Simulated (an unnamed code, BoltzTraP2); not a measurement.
# Band extrema and thermoelectric coefficients of CdSe (Cadmoselite), part 2 of 4

How do electrons and holes move in CdSe (Cadmoselite)? Find the band edges, their curvature and the transport coefficients against doping.

unnamed code; DFT PBEsol, scalar-relativistic, plane waves, PAW.

So far, gap on the ground-state mesh (eV): step 2 (a first look on a coarse mesh) 0.577; step 3 (relaxing the atoms, k-mesh 9×9×6, smearing width 0.02 eV) 0.541.

The database entry behind the starting cell differs from later determinations by our own check (inner coordinate of an old entry), so it need not match the best structure at ambient conditions.

## Step 4: Band mesh and path

A mesh of 18×18×8 points at fixed density shows where the extrema lie and feeds the interpolation.

input.yaml reads:

```yaml
crystal:
  lattice:
    - [4.2999998636, 0.0, 0.0]
    - [-2.1499999318, 3.7239091181, 0.0]
    - [0.0, 0.0, 7.02]
  atoms:
    - { symbol: Cd, position: [0.3333333333, 0.6666666667, 0.0046827954] }
    - { symbol: Cd, position: [0.6666666667, 0.3333333333, 0.5046827954] }
    - { symbol: Se, position: [0.3333333333, 0.6666666667, 0.3803172046] }
    - { symbol: Se, position: [0.6666666667, 0.3333333333, 0.8803172046] }
kpoints:
  mp_grid: { grid: [9, 9, 6] }
  band_path:
    path:
      - [[0.0, 0.0, 0.0], [0.5, 0.0, 0.0], [0.33333333, 0.33333333, 0.0], [0.0, 0.0, 0.0], [0.0, 0.0, 0.5], [0.5, 0.0, 0.5], [0.33333333, 0.33333333, 0.5], [0.0, 0.0, 0.5]]
      - [[0.5, 0.0, 0.5], [0.5, 0.0, 0.0]]
      - [[0.33333333, 0.33333333, 0.5], [0.33333333, 0.33333333, 0.0]]
    npoints: 8
hamiltonian:
  xc: pbesol
scf:
  occupations: { method: gaussian, width: 0.01 }
  n_extra_bands: 10
output:
  eigenvalues: true
  boltztrap: { nscf_kmesh: [18, 18, 8] }
checkpoint:
  read: start.run
  write: ck
  compress: false
  write_wavefunctions: false
  write_every: 100000
```

Command:

```
dft run input.yaml --threads 4 --pin off --max-ram 9216MiB --backend cpu --events-out ev --progress --plain --runs-dir out
```

Numbers of over 12 decimals in the logs are rounded to 6 here.

Output:

```text
Warning: checkpoint.read: basis.xc_grid differs: saved 2, current 1 (points along each axis for each point of the dense box; where the key is left out runs that use forces, runs that use the stress, dielectric runs by a finite field, finite-displacement phonons, runs of phonons.displacement_patterns under a GGA or a meta-GGA, phonons by method: dfpt, dielectric runs by the response, runs on support functions, runs on [...]
[...]
Crystal: 4 atoms, lattice volume = 112.410 Å³
Basis set: ecut = 420 eV, 2189 PW (Γ)
Bands: 46, of which v1, the nominal top of the filled ones, is band 36 counted from 1 (35 counted from 0)
Symmetry: 12 space group operations
[...]
k-points: 48 of 486 (time reversal used)
[...]
SCF iter   1: F=—  HF=-27218.816556 eV  |F-HF|=—  |Δ(HF+E_count)|=         —  Δρ=8.27e-7  dr2=1.03e-9  ethr=1.11e-7  ⟨swp⟩=3.1  Hψ=14173  notcnv=0
eigensolver tolerance schedule: the retry pair's looser diagonalisation over-reported the residual by 76967.21 of it (diagonalisation noise at an unbounded share of the residual, at the tolerance the schedule requests for it); recorded, not acted on — ethr = c·dr2/N_el stays at c = 1.0e-1
[...]
SCF iter   2: F=-27218.816556 eV  HF=-27218.816556 eV  |F-HF|=3.24e-10  |Δ(HF+E_count)|=   2.20e-8  Δρ=5.51e-7  dr2=5.17e-10  ethr=1.44e-12  ⟨swp⟩=5.5  Hψ=7183  notcnv=0
SCF 1 converged in 2 iterations: F = -27218.816556 eV  dr2 = 5.17e-10
[...]
NSCF: frozen V_eff on 75 k-points
[...]
SCF converged after 2 iterations
Free energy (F): -27218.816556 eV
[...]
Internal energy: -27218.816556 eV  (E = F + TS)
E sigma→0 (E₀):  -27218.816556 eV
Fermi energy:    7.631570 eV
[...]
--- Band table (eV; the first three rows and the last of 48) ---
  k-point 0: bands = [... 32 lower, 6.5878, 7.3079, 7.3612, 7.3612, 7.9018, 9.4669, 13.1577, 13.1577, ... 6 higher]
  k-point 1: bands = [... 32 lower, 6.6354, 6.6354, 7.3045, 7.3045, 8.5906, 9.5113, 13.1791, 13.1958, ... 6 higher]
  k-point 2: bands = [... 32 lower, 6.7682, 6.7682, 7.1537, 7.1537, 9.3157, 9.6141, 12.8802, 13.3237, ... 6 higher]
  k-point 47: bands = [... 32 lower, 4.8815, 4.8815, 6.2183, 6.2183, 11.0324, 11.0324, 13.0473, 13.0473, ... 6 higher]
```

Run time: 24 s. Hardware: 4 threads of Arm Neoverse V2, shared host; peak memory 0.72 GiB; 94 s of CPU time.

This step gave:

```yaml
free_energy: -27218.8166 eV
```

The electronic bands at the labelled points (eV, zero at the Fermi level of the run; v1 is the highest filled band, c1 the lowest empty one):

```
    point     v4     v3     v2     v1    c1    c2    c3    c4
        Γ  -1.04  -0.32  -0.27  -0.27  0.27  1.83  5.53  5.53
        M  -2.97  -2.15  -1.64  -1.04  2.85  2.97  4.39  5.78
        K  -3.37  -2.18  -2.18  -1.98  3.83  4.46  4.46  6.62
        Γ  -1.04  -0.32  -0.27  -0.27  0.27  1.83  5.53  5.53
        A  -0.68  -0.68  -0.68  -0.68  2.01  2.01  5.47  5.47
        L  -1.66  -1.66  -1.64  -1.64  2.56  2.56  4.50  4.50
        H  -2.75  -2.75  -1.41  -1.41  3.40  3.40  5.42  5.42
        A  -0.68  -0.68  -0.68  -0.68  2.01  2.01  5.47  5.47
jump to L  -1.66  -1.66  -1.64  -1.64  2.56  2.56  4.50  4.50
        M  -2.97  -2.15  -1.64  -1.04  2.85  2.97  4.39  5.78
jump to H  -2.75  -2.75  -1.41  -1.41  3.40  3.40  5.42  5.42
        K  -3.37  -2.18  -2.18  -1.98  3.83  4.46  4.46  6.62
```

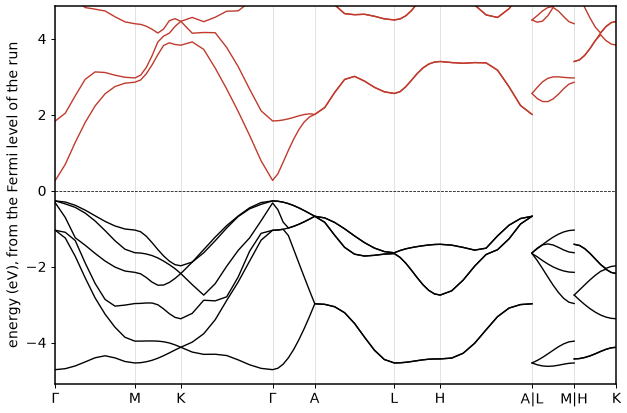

Electronic bands along the path; lines of filled and empty bands in two colours.

On this path the gap is direct, 0.54 eV, with the valence top at Γ and the conduction bottom at Γ.

## Step 5: Effective masses

Central differences along 13 directions give the curvature at each extremum. Two step lengths are used, which the caption names.

input.yaml, the sections that differ from step 4:

```yaml
kpoints:
  mp_grid: { grid: [9, 9, 6] }
output:
  eigenvalues: true
  eigenstates:
    kpoints:
      - [0.0, 0.0, 0.0]
      - [0.00547493, -0.002737465, 0.0]
      - [0.0, 0.004741428, 0.0]
      - [0.0, 0.0, 0.008938142]
      - [0.00387136, 0.001417016, 0.0]
      - [0.00387136, -0.005288376, 0.0]
      - [0.00387136, -0.00193568, 0.006320221]
      - [0.00387136, -0.00193568, -0.006320221]
      [... 98 more points cut here ...]
# crystal, hamiltonian, scf, checkpoint: as in step 4
```

Output:

```text
[...]
Crystal: 4 atoms, lattice volume = 112.410 Å³
Basis set: ecut = 420 eV, 2189 PW (Γ)
Bands: 46, of which v1, the nominal top of the filled ones, is band 36 counted from 1 (35 counted from 0)
Symmetry: 12 space group operations
[...]
k-points: 48 of 486 (time reversal used)
[...]
SCF iter   2: F=-27218.816556 eV  HF=-27218.816556 eV  |F-HF|=3.24e-10  |Δ(HF+E_count)|=   2.20e-8  Δρ=5.51e-7  dr2=5.17e-10  ethr=1.44e-12  ⟨swp⟩=5.5  Hψ=7183  notcnv=0
SCF 1 converged in 2 iterations: F = -27218.816556 eV  dr2 = 5.17e-10
[...]
SCF converged after 2 iterations
Free energy (F): -27218.816556 eV
[...]
Internal energy: -27218.816556 eV  (E = F + TS)
E sigma→0 (E₀):  -27218.816556 eV
Fermi energy:    7.631570 eV
[...]
--- Band table (eV; the first three rows and the last of 48) ---
  k-point 0: bands = [... 32 lower, 6.5878, 7.3079, 7.3612, 7.3612, 7.9018, 9.4669, 13.1577, 13.1577, ... 6 higher]
  k-point 1: bands = [... 32 lower, 6.6354, 6.6354, 7.3045, 7.3045, 8.5906, 9.5113, 13.1791, 13.1958, ... 6 higher]
  k-point 2: bands = [... 32 lower, 6.7682, 6.7682, 7.1537, 7.1537, 9.3157, 9.6141, 12.8802, 13.3237, ... 6 higher]
  k-point 47: bands = [... 32 lower, 4.8815, 4.8815, 6.2183, 6.2183, 11.0324, 11.0324, 13.0473, 13.0473, ... 6 higher]
```

Run time: 13 s. Hardware: 4 threads; peak memory 0.57 GiB; 53 s of CPU time.

This step gave:

| Quantity | Value |
| --- | --- |
| gap | 0.5405 eV |
| least direct gap at the extrema | 0.5405 eV |

Principal masses from central differences at 0.008 and 0.03 1/Å; none where several bands meet, where no mass tensor could be fitted or where the gap at the point is too small for a parabola. Band extrema:

```
      band  point  k1  k2  k3  valleys in the zone  degeneracy  E - E_VBM (eV)  direct gap there (eV)  m1 (m_e)  m2 (m_e)  m3 (m_e)  DOS mass of one valley (m_e)  conductivity mass (m_e)  non-parabolicity (1/eV)
conduction      Γ   0   0   0                    1           1          0.5405                 0.5405    0.0535    0.0552    0.0552                        0.0546                   0.0546                      1.7
   valence      Γ   0   0   0                    1           2               0                 0.5405         -         -         -                             -                        -                        -
```

Cartesian directions of the cell. Directional masses, by row:

```
      band  point  branch from the edge  offset from the edge (eV)  m along 100 (m_e)  m along 010 (m_e)  m along 001 (m_e)  m along 110 (m_e)  m along 101 (m_e)  m along 011 (m_e)  m along 111 (m_e)
conduction      Γ                     1                          0             0.0552             0.0552             0.0535             0.0552             0.0543             0.0543             0.0546
   valence      Γ                     1                          0               1.42               1.43               1.45               1.43               1.44               1.44               1.43
   valence      Γ                     2                          0             0.0579             0.0579               1.45             0.0579              0.115              0.115             0.0871
   valence      Γ                     3                     0.0534              0.554              0.554             0.0521              0.554             0.0926             0.0926              0.127
```

The band alignment (eV, zero at the valence-band maximum):

```
              energy (eV)
conduction Γ         0.54
   valence Γ         0.00
   valence Γ         0.00
   valence Γ        -0.05
```

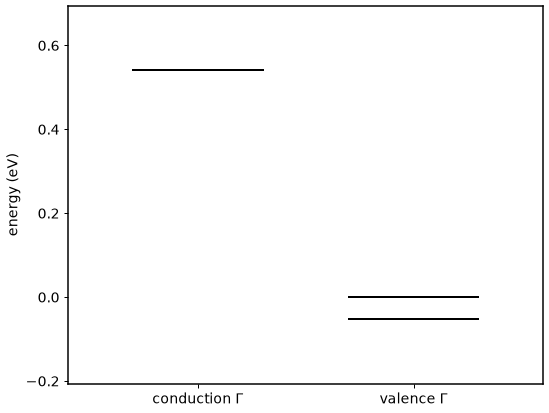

Band alignment.

The refined gap is 0.540 eV, within a few meV of the value on the ground-state mesh.

(Part 2 of 4 ends here.)

[Launcher and loader lines and one remark on files are left out of these logs.]

[Logs are printed without paths, hosts, clocks, repeated set-up lines and the standing remarks that a program may print on its own settings, such as how far it seeks lower states.]

[Hosts, paths, dates, database ids (printed as entryN), source tags and the programs' standing remarks are cut or masked in the printed files.]
